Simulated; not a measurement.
# Ga_i (4-fold void) in GaN (F-43m), charge 0, part 2 of 2

How does the lattice of GaN (F-43m) respond to Ga_i (4-fold void) at charge 0, and which states lie at the filling edge? The model is a cell of 54 host atoms with 1 Ga put in.

Plane-wave PAW DFT, r2SCAN and PBEsol; relaxation and single points of a defect supercell.

So far: The starting structure; Relaxation, r2SCAN.

## (2) Relaxation, r2SCAN (continued)

Level of this step: plane-wave PAW DFT, r2SCAN; relaxation of all atoms of a defect supercell; PAW set soft_1.

The steps of the relaxation:

| step | energy less that of the first step (eV) | largest force component (eV/Å) |
| --- | --- | --- |
| 1 | 0.0000 | 5.8338 |
| 2 | -3.3686 | 2.4657 |
| 3 | -4.3230 | 0.1270 |
| 4 | -4.3529 | 0.2069 |
| 5 | -4.3722 | 0.3462 |
| 6 | -4.3977 | 0.6391 |
| 7 | -4.6104 | 0.3495 |
| 8 | -4.5528 | 0.7801 |
| 9 | -4.6945 | 0.1758 |
| 10 | -4.7360 | 0.1323 |
| 11 | -4.7419 | 0.2713 |
| 12 | -4.8424 | 0.3478 |
| 13 | -4.8170 | 1.3032 |
| 14 | -4.9263 | 0.7620 |
| 15 | -4.9562 | 0.1871 |
| 16 | -4.9330 | 0.2804 |
| 17 | -4.9630 | 0.0477 |
| 18 | -4.9637 | 0.0165 |

Relaxation steps 8, 13, 16 were tried and not accepted.

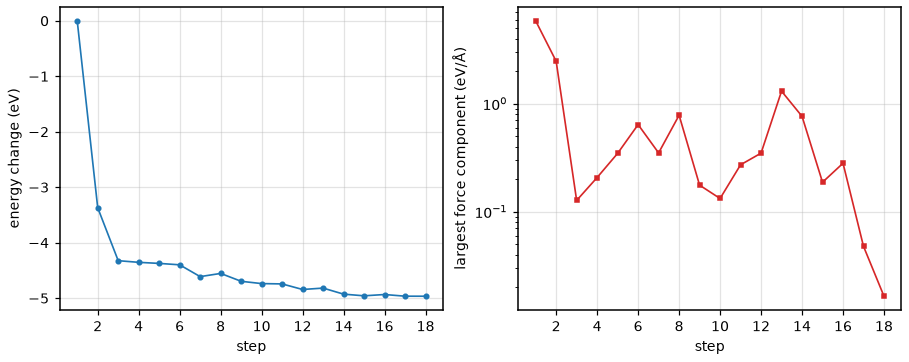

Energy and largest force along the relaxation.

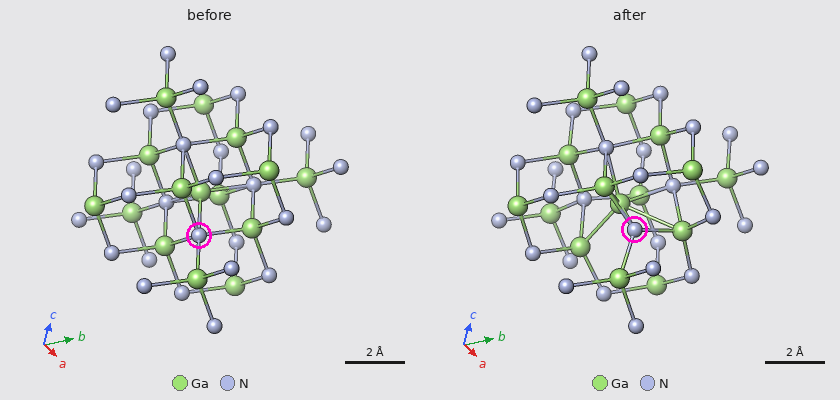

Before and after: the atoms that start within 5 Å of the centre. N36, which moves most, is ringed if it is among them.

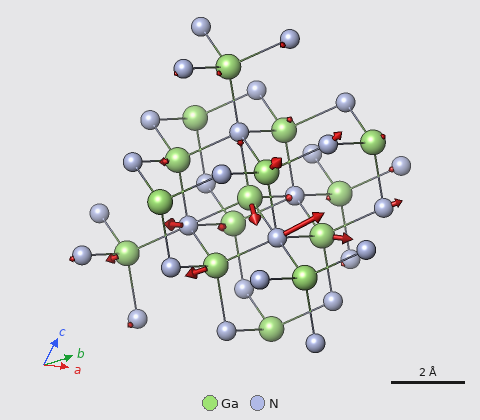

Displacements in the relaxation from the typed sites near the centre, exaggerated, the mean shift taken out; the longest in the cell stands for 0.75 Å.

The atoms that moved most (Å, from the sites as typed, ahead of the random displacement, the mean shift of all atoms taken out):

| atom | dx | dy | dz | length |
| --- | --- | --- | --- | --- |
| N36 | 0.486 | 0.406 | 0.407 | 0.753 |
| Ga55 | -0.361 | 0.212 | 0.213 | 0.469 |
| Ga35 | -0.189 | -0.249 | -0.248 | 0.399 |
| N18 | -0.025 | -0.268 | -0.269 | 0.381 |
| Ga23 | 0.102 | 0.066 | 0.315 | 0.337 |
| Ga31 | 0.102 | 0.313 | 0.065 | 0.336 |
| Ga17 | -0.111 | -0.137 | -0.137 | 0.223 |
| N24 | 0.136 | 0.061 | 0.131 | 0.199 |

The largest force component ends at 0.0165 eV/Å, within the tolerance of 0.02 eV/Å. The energy fell by 4.96 eV, counted from the randomly displaced start.

Neighbours of Ga55 at the end:

| atom | distance (Å) |
| --- | --- |
| N36 | 1.885 |
| N6 | 2.088 |
| N14 | 2.089 |
| Ga35 | 2.177 |
| Ga31 | 2.400 |
| Ga23 | 2.400 |
| N18 | 2.404 |
| Ga5 | 2.609 |
| Ga13 | 2.611 |

## (3) Single point

This run also reports how far each state near the gap is spread, and the spin density at the nuclei.

q0_M1.point/input.yaml reads:

```yaml
crystal:
  checkpoint: "../q0_M1.relax.run"
  host: checkpoint
basis:
  ecutwfc: 500
  xc_grid: 2
hamiltonian:
  xc: r2scan
  pseudopotentials: { kind: paw, paw: { folder: soft_1 } }
kpoints:
  mp_grid: { grid: [2, 2, 2], shift: [0.5, 0.5, 0.5] }
magnetization:
  spin_polarized: true
  initial_magnetization: 1
  spin_locking: { lock_magnetization: hard }
scf:
  occupations: { method: fixed }
  max_iter: 80
output:
  forces: true
  eigenvalues: true
  charged_corrections:
    epsilon: 6.0
    static_epsilon: 10.56
    defect_position: [0.166667, 0.833333, 0.833333]
  eigenstates: { localisation: true }
  populations: true
  efg: {}
checkpoint:
  read: "../q0_M1.relax.run"
  write: "../q0_M1.point.run"
  compress: false
  write_wavefunctions: false
  write_every: 100000
```

On the command line:

```
$ dft run input.yaml --threads 4 --pin off --max-ram 15073MiB --backend cpu --events-out ev --progress --plain --runs-dir out
```

Numbers of over 12 decimals in the logs are rounded to 6 here.

Output:

```text
[...]
crystal.checkpoint: the structure is that of <dir>, a `relax` run, at its step 18: its result, under r2scan at a charge of 0 e; 55 atoms read, 0 with a starting moment; crystal.structure_sha256 for this input is
[...]
Crystal: 55 atoms, lattice volume = 614.353 Å³
Basis set: ecut = 500 eV, 15593 PW (Γ), exchange–correlation on 144×144×144 points (8 copies of the dense FFT grid, shifted against one another)
Bands: 305, of which v1, the nominal top of the filled ones, is band 250 counted from 1 (249 counted from 0)
Symmetry: 1 space group operations
[...]
k-points: 4 of 8 (time reversal used)
[...]
Stability of the state it starts from, as read at its close in the collinear treatment: not read, because the mixer in use, unlike msr1, does not test its closes by its own steps (another_mixer); its run was given moments
Starting moments: Σ|m| = 1 μB on 55 of 55 sites; this step starts from the density that it was given
[...]
SCF iter   1: F=—  HF=-116542.369196 eV  |F-HF|=—  |Δ(HF+E_count)|=         —  Δρ=1.32e-6 (↑1.29e-6 ↓1.32e-6)  dr2=3.32e-8  dr2_τ=1.26e-10  dr2_m=1.05e-11  M=1.000 μB ∫|m|=1.048 μB  β_m=1.20  ethr=3.66e-11  ⟨swp⟩=3.0  Hψ=6010  notcnv=0
[...]
SCF iter   2: F=-116542.369196 eV  HF=-116542.369196 eV  |F-HF|=5.33e-8  |Δ(HF+E_count)|=   5.43e-8  Δρ=1.04e-6 (↑1.04e-6 ↓1.04e-6)  dr2=2.00e-8  dr2_τ=7.30e-11  dr2_m=1.61e-12  M=1.000 μB ∫|m|=1.048 μB  ethr=6.65e-12  ⟨swp⟩=3.0  Hψ=5105  notcnv=0
SCF 1 converged in 2 iterations: F = -116542.369196 eV  dr2 = 2.00e-8
[...]
this state was not tested for a lower state beside it, because the mixer in use, unlike msr1, does not test its closes by its own steps (another_mixer; see scf.mixing.algorithm and scf.lower_state_search)
SCF converged after 2 iterations
Magnetization: 1.0000 μB (250.0000 up, 249.0000 down)
Absolute magnetization: 1.0316 μB (∫|ρ↑−ρ↓|, with the PAW one-centre terms)
[...]
Per-site moments (μB) at R_I (Å): [(0.00343682, 0.786567), (0.012131, 0.789091), (0.00246326, 0.800969), [... 52 left out ...]
Free energy (F): -116542.369196 eV
[...]
Internal energy: -116542.369196 eV  (E = F + TS)
E sigma→0 (E₀):  -116542.369196 eV
Fermi energy:    13.046374 (↑ 13.361961, ↓ 12.063007) eV
[...]
--- Forces (eV/Å), atoms counted from 1 ---
  atom   1  Ga    -0.00531986    -0.00056741     0.00031210
  atom   2  N     -0.00187454    -0.00181463    -0.00296242
  [... 2 atoms left out ...]
  atom   5  Ga     0.00744169    -0.00625055     0.00108009
  atom   6  N      0.00344919    -0.00509880     0.00397989
  [... 6 atoms left out ...]
  atom  13  Ga     0.00691804     0.00523294    -0.00498976
  atom  14  N      0.00368296     0.00271404    -0.00223843
  [... 3 atoms left out ...]
  atom  18  N     -0.00721184     0.00589324     0.01272773
  [... 4 atoms left out ...]
  atom  23  Ga     0.00795913    -0.00469398    -0.00498969
  [... 11 atoms left out ...]
  atom  35  Ga    -0.01086173     0.00446694     0.00037405
  atom  36  N     -0.01648007     0.00700821     0.00331836
  [... 18 atoms left out ...]
  atom  55  Ga     0.00583249     0.00449105     0.00834865
  max |Σ_I F_I| component: 3.99e-4 eV/Å
--- PAW observables at the nuclei: V_zz in 10²¹ V/m², potentials from the cell's mean, atoms counted from 1 ---
  atom   1  Ga V_zz =    +5.229724   η = 0.9717   by run symmetry: allowed
            electrostatic potential = -4135.419964 V   contact ρ = 191346.971996 e/Å³   contact ρ_s (e/Å³): all electrons +0.512085, valence +0.501756
  [... 6 lines on atoms farther from the defect left out ...]
  atom   5  Ga V_zz =    +6.595046   η = 0.6998   by run symmetry: allowed
[...]
atom   6  N  V_zz =    +1.855226   η = 0.5442   by run symmetry: allowed
[...]
atom  13  Ga V_zz =    +6.593717   η = 0.6949   by run symmetry: allowed
[...]
atom  14  N  V_zz =    +1.856023   η = 0.5435   by run symmetry: allowed
[...]
atom  18  N  V_zz =    -4.641621   η = 0.2071   by run symmetry: allowed
[...]
atom  23  Ga V_zz =   -10.352894   η = 0.8594   by run symmetry: allowed
[...]
atom  35  Ga V_zz =    +9.250689   η = 0.7401   by run symmetry: allowed
[...]
atom  36  N  V_zz =    -7.814705   η = 0.0519   by run symmetry: allowed
[...]
atom  55  Ga V_zz =   -12.772032   η = 0.8821   by run symmetry: allowed
[...]
--- Band table (eV; the first three rows and the last of 8) ---
[...]
[... further k-points left out ...]
--- Löwdin populations: 55 sites ---
  site symbol       q [e]    m [muB]
     0     Ga     12.1763     0.0274
     1      N      5.8084     0.0148
  [... 2 atoms left out ...]
     4     Ga     12.1751     0.0179
     5      N      5.7956     0.0402
  [... 6 atoms left out ...]
    12     Ga     12.1750     0.0179
    13      N      5.7957     0.0403
  [... 3 atoms left out ...]
    17      N      5.8267     0.0254
  [... 4 atoms left out ...]
    22     Ga     12.1582     0.0166
  [... 11 atoms left out ...]
    34     Ga     12.4356     0.0643
    35      N      5.8520     0.0296
  [... 18 atoms left out ...]
    54     Ga     12.5366     0.0856
  spilling = 0.001812 (of n_electrons = 499.000000)
```

Wall time 99 s (4 threads of Arm Neoverse V2, shared host); peak memory 4.9 GiB; 6 min of CPU time.

States next to the filling edge at the first k-point, on the run's own zero (eigenstates.tsv). The participation number counts the atoms that a state is spread over, of 55; bands count from 0.

| spin | band | energy (eV) | occupation | participation | largest share on | share |
| --- | --- | --- | --- | --- | --- | --- |
| down | 243 | 9.221 | 1.00 | 30.9 | N36 | 0.08 |
| down | 244 | 9.289 | 1.00 | 29.6 | N24 | 0.06 |
| down | 245 | 9.345 | 1.00 | 14.0 | N36 | 0.21 |
| down | 246 | 9.715 | 1.00 | 33.9 | N32 | 0.05 |
| down | 247 | 9.743 | 1.00 | 30.6 | N54 | 0.08 |
| down | 248 | 11.963 | 1.00 | 8.9 | N36 | 0.22 |
| down | 249 | 12.731 | 0.00 | 46.6 | Ga35 | 0.06 |
| down | 250 | 13.813 | 0.00 | 23.8 | Ga55 | 0.14 |
| down | 251 | 13.916 | 0.00 | 29.9 | Ga35 | 0.07 |
| down | 252 | 14.131 | 0.00 | 45.0 | Ga35 | 0.05 |
| down | 253 | 14.457 | 0.00 | 51.0 | Ga17 | 0.03 |
| up | 244 | 9.266 | 1.00 | 29.5 | N24 | 0.06 |
| up | 245 | 9.312 | 1.00 | 15.2 | N36 | 0.20 |
| up | 246 | 9.692 | 1.00 | 33.7 | N32 | 0.05 |
| up | 247 | 9.716 | 1.00 | 30.6 | N54 | 0.08 |
| up | 248 | 11.869 | 1.00 | 8.7 | N36 | 0.22 |
| up | 249 | 12.637 | 1.00 | 46.2 | Ga35 | 0.06 |
| up | 250 | 13.658 | 0.00 | 21.9 | Ga55 | 0.15 |
| up | 251 | 13.800 | 0.00 | 29.6 | Ga35 | 0.09 |
| up | 252 | 14.024 | 0.00 | 43.0 | Ga55 | 0.05 |
| up | 253 | 14.397 | 0.00 | 50.6 | Ga53 | 0.03 |
| up | 254 | 14.527 | 0.00 | 49.1 | Ga55 | 0.04 |

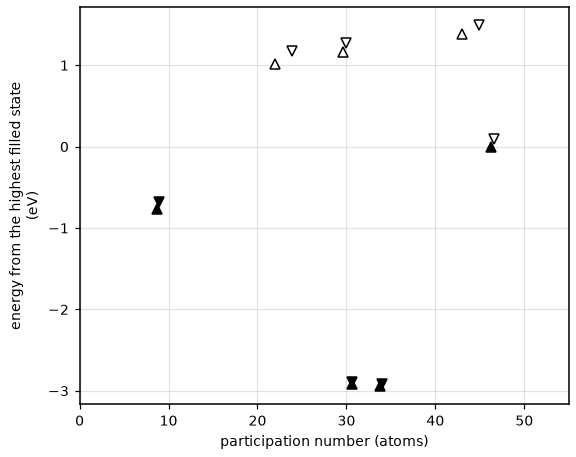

States next to the filling edge at the first k-point: energy against spread. Filled marks are occupied, open marks empty; triangles up and down are the spins.

Löwdin populations of the atoms near the centre, and their excess over far atoms of the same element, which can also hold differences between inequivalent host sites (the log counts sites from 0):

| atom | distance from the centre (Å) | electrons | excess |
| --- | --- | --- | --- |
| Ga55 | 0.47 | 12.537 | 0.372 |
| N6 | 1.84 | 5.796 | -0.011 |
| N14 | 1.84 | 5.796 | -0.011 |
| N36 | 2.26 | 5.852 | 0.045 |
| N18 | 2.28 | 5.827 | 0.020 |
| Ga1 | 2.35 | 12.176 | 0.012 |
| Ga5 | 2.36 | 12.175 | 0.011 |
| Ga13 | 2.37 | 12.175 | 0.010 |

The atoms' spheres hold 0.43 of the 1 μB, none over 0.03 μB.

Contact couplings A = (2/3) μ0 ge μB gN μN ρs / (2S h), for each element's most abundant magnetic isotope:

| atom | isotope | distance from the centre (Å) | contact spin density (e/Å³) | A (MHz) |
| --- | --- | --- | --- | --- |
| Ga15 | 69Ga | 3.86 | 1.82 | 289.6 |
| Ga11 | 69Ga | 3.86 | 1.81 | 288.1 |
| Ga53 | 69Ga | 3.87 | 0.744 | 118.7 |
| Ga5 | 69Ga | 2.36 | 0.628 | 100.1 |
| Ga13 | 69Ga | 2.37 | 0.627 | 100.0 |
| Ga31 | 69Ga | 2.57 | 0.602 | 96.0 |
| Ga23 | 69Ga | 2.56 | 0.601 | 95.8 |
| Ga7 | 69Ga | 5.01 | 0.558 | 89.0 |
| Ga3 | 69Ga | 5.01 | 0.557 | 88.9 |
| Ga27 | 69Ga | 5.02 | 0.530 | 84.5 |

## (4) Single point on the relaxed structure, PBEsol

PBEsol on the same structure is run to see how far the result rests on the functional, though not on the errors that semilocal functionals share. This run also reports how far each state near the gap is spread, and the spin density at the nuclei.

q0_M1.pbesol/input.yaml reads:

```yaml
crystal:
  checkpoint: "../q0_M1.relax.run"
  host: checkpoint
basis:
  ecutwfc: 420
  xc_grid: 2
hamiltonian:
  xc: pbesol
  pseudopotentials: { kind: paw, paw: { folder: soft_1 }, xc_functional: pbe }
kpoints:
  mp_grid: { grid: [2, 2, 2], shift: [0.5, 0.5, 0.5] }
magnetization:
  spin_polarized: true
  initial_magnetization: 1
  spin_locking: { lock_magnetization: hard }
scf:
  occupations: { method: fermi_dirac, width: 0.01 }
  max_iter: 80
output:
  forces: true
  eigenvalues: true
  charged_corrections:
    epsilon: 6.0
    static_epsilon: 10.56
    defect_position: [0.166667, 0.833333, 0.833333]
  eigenstates: { localisation: true }
  populations: true
  efg: {}
  band_densities: [{ bands: [v1, v1] }, { bands: [c1, c1] }]
  write_density: true
  write_potential: true
  volumetric_format: npy
  elf: true
checkpoint:
  write: "../q0_M1.pbesol.run"
  compress: false
  write_wavefunctions: false
  write_every: 100000
```

Output:

```text
[...]
Crystal: 55 atoms, lattice volume = 614.353 Å³
Basis set: ecut = 420 eV, 12039 PW (Γ), exchange–correlation on 128×128×128 points (8 copies of the dense FFT grid, shifted against one another)
Bands: 305, of which v1, the nominal top of the filled ones, is band 250 counted from 1 (249 counted from 0)
Symmetry: 1 space group operations
[...]
k-points: 4 of 8 (time reversal used)
[...]
Starting moments: Σ|m| = 1 μB on 55 of 55 sites
[...]
SCF iter   1: F=—  HF=-115067.026644 eV  |F-HF|=—  |Δ(HF+E_count)|=         —  Δρ=5.29e-2 (↑5.08e-2 ↓5.29e-2)  dr2=5.93e1  dr2_m=2.80e-2  M=1.000 μB ∫|m|=1.014 μB  β_m=0.30  ethr=3.10e-3  ⟨swp⟩=6.0  Hψ=7794  notcnv=0  defer=61
[...]
--- Band table (eV; the first three rows and the last of 8) ---
[...]
[... further k-points left out ...]
--- Löwdin populations: 55 sites ---
  site symbol       q [e]    m [muB]
     0     Ga     12.2494     0.0285
     1      N      5.7357     0.0134
  [... 2 atoms left out ...]
     4     Ga     12.2498     0.0186
     5      N      5.7234     0.0378
  [... 6 atoms left out ...]
    12     Ga     12.2496     0.0186
    13      N      5.7234     0.0379
  [... 3 atoms left out ...]
    17      N      5.7530     0.0289
  [... 4 atoms left out ...]
    22     Ga     12.2302     0.0173
  [... 11 atoms left out ...]
    34     Ga     12.4804     0.0690
    35      N      5.7801     0.0360
  [... 18 atoms left out ...]
    54     Ga     12.5642     0.0805
  spilling = 0.001628 (of n_electrons = 499.000000)
--- Band densities, each state counted as filled ---
  window                                       electrons  max residual (eV)  cut levels
  bands: [v1, v1]                    1.000000 + 1.000000             4.2e-5           0
  bands: [c1, c1]                    1.000000 + 1.000000             5.6e-5           0
[key lines of the parts left out:]
SCF converged after 11 iterations
Magnetization: 1.0000 μB (250.0000 up, 249.0000 down)
Free energy (F): -115050.650047 eV
Fermi energy:    12.750079 (↑ 13.186124, ↓ 12.235996) eV
```

Run time: 2.2 min. Hardware: 4 threads; peak memory 3.8 GiB; 8.7 min of CPU time.

In the SCF lines HF is the Harris–Foulkes energy and dr2 the Hartree energy of the density residual, in eV; the loop may stop once dr2 is under the threshold and the program's other checks hold. Hψ counts applications of the Hamiltonian.

Under PBEsol at a 2×2×2 shifted mesh the largest force component on this structure is 0.19 eV/Å, so it isn't at rest in these settings.

The atoms' spheres hold 0.40 of the 1 μB, none over 0.03 μB.

Isotropic hyperfine couplings from the contact spin densities (Fermi contact term with core polarisation, no dipolar part), the largest:

| atom | isotope | distance from the centre (Å) | contact spin density (e/Å³) | A (MHz) |
| --- | --- | --- | --- | --- |
| Ga15 | 69Ga | 3.86 | 1.43 | 227.3 |
| Ga11 | 69Ga | 3.86 | 1.42 | 226.1 |
| Ga53 | 69Ga | 3.87 | 0.637 | 101.6 |
| Ga55 | 69Ga | 0.47 | 0.561 | 89.5 |
| Ga31 | 69Ga | 2.57 | 0.507 | 80.9 |

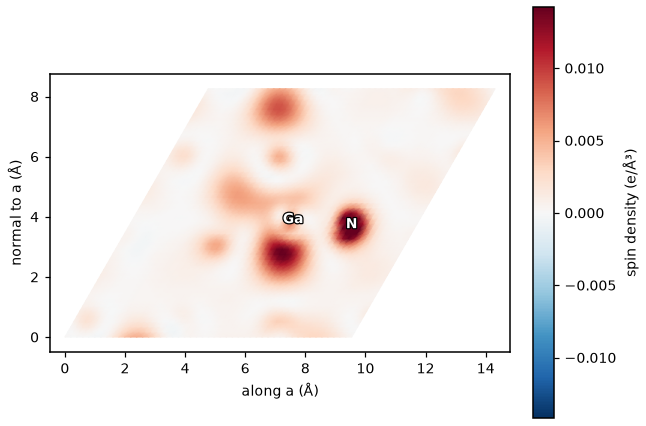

Spin density in the ac plane at fractional y = 0.833, through the centre, with atoms of N and Ga within 0.45 Å of it.

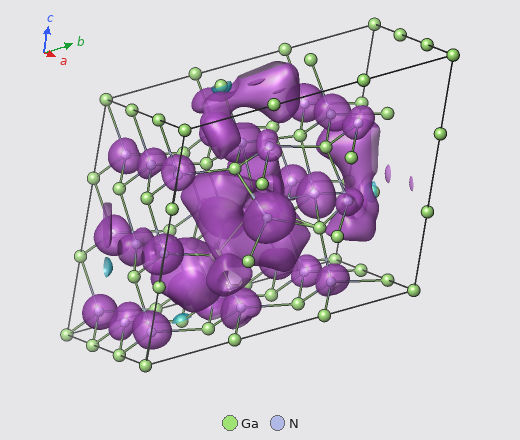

Surfaces of spin density = ±0.0038 e/Å³, which hold about 50 % of the integral of its size. The two colours are the two signs. Bonds to atoms that aren't drawn are left out.

From the caveats of place-levels on the r2SCAN run of this state at a 2×2×2 shifted mesh, each cut to its opening words:

- charge 0 (1 μB): a band-filling correction moves a carrier to the host's band edge, which changes its energy by -0.833 eV
- charge 0 (1 μB): the far atoms show a dipole or second moment of the defect's charge, for which the correction takes or leaves out 0.234 eV: further moments aren't read, and [...]
- charge 0 (1 μB): flagged: stability check not made

## (5) What came out

- charge: 0
- total moment: 1.00 μB, locked in the input
- energy gained in the first finished relaxation of this state as set up: 4.96 eV, from the start as set up
- largest displacement from the places given at the start (r2SCAN): 0.75 Å
- neighbours of Ga55 (r2SCAN): N 1.89, N 2.09, N 2.09, Ga 2.18, Ga 2.40, Ga 2.40, N 2.40 Å
- states at the filling edge (r2SCAN, 2×2×2 shifted mesh): highest filled above lowest empty
- states at the filling edge (PBEsol, 2×2×2 shifted mesh): highest filled above lowest empty

In words: At charge 0 the cell relaxes by 4.96 eV from its start (a figure that depends in part on that start) in its first finished relaxation; after the last one (r2SCAN) atoms stand up to 0.75 Å from the places given at the start. place-levels (r2SCAN) holds charge 0 at 1 μB, and puts (+1/0) at 2.36 eV (with band filling) above the valence top, with a gap of 2.17 eV. The energy fell by 4.964 eV from the randomly displaced start; against the sites as typed, N36 ends farthest off, by 0.75 Å, once the mean shift is taken out. Under r2SCAN at a 2×2×2 shifted mesh, the highest filled level lies above the lowest empty one, over k-points or spin channels, which fixed occupations don't describe. Under r2SCAN at a 2×2×2 shifted mesh, the place-levels run that reads this state adds a band-filling term of -0.83 eV, which it does where it finds carriers beyond a band edge of the host. Under r2SCAN the spin or a carrier reads as spread out; as far as it is, those hyperfine couplings shrink as the cell grows and aren't those of a centre alone. Under PBEsol at a 2×2×2 shifted mesh, the highest filled level lies above the lowest empty one, over k-points or spin channels, under a smearing of 0.01 eV. Under PBEsol at a 2×2×2 shifted mesh, the place-levels run that reads this state adds a band-filling term of -0.87 eV, which it does where it finds carriers beyond a band edge of the host. Under PBEsol the spin or a carrier reads as spread out; as far as it is, those hyperfine couplings shrink as the cell grows and aren't those of a centre alone. Limits (r2SCAN results): r2SCAN makes the gap too small and tends to spread out bound carriers.

[Logs are printed without paths, hosts, clocks, repeated set-up lines and the standing remarks that a program may print on its own settings, such as how far it seeks lower states.]

[Hosts, paths, dates, database ids (printed as entryN), source tags and the programs' standing remarks are cut or masked in the printed files.]

[A defect's name tells the site on which it was built; relaxed atoms can leave that site.]

[For some hosts the program warned that the k-mesh of the response run may be too coarse for force constants and the static dielectric constant; such warnings are not shown here.]
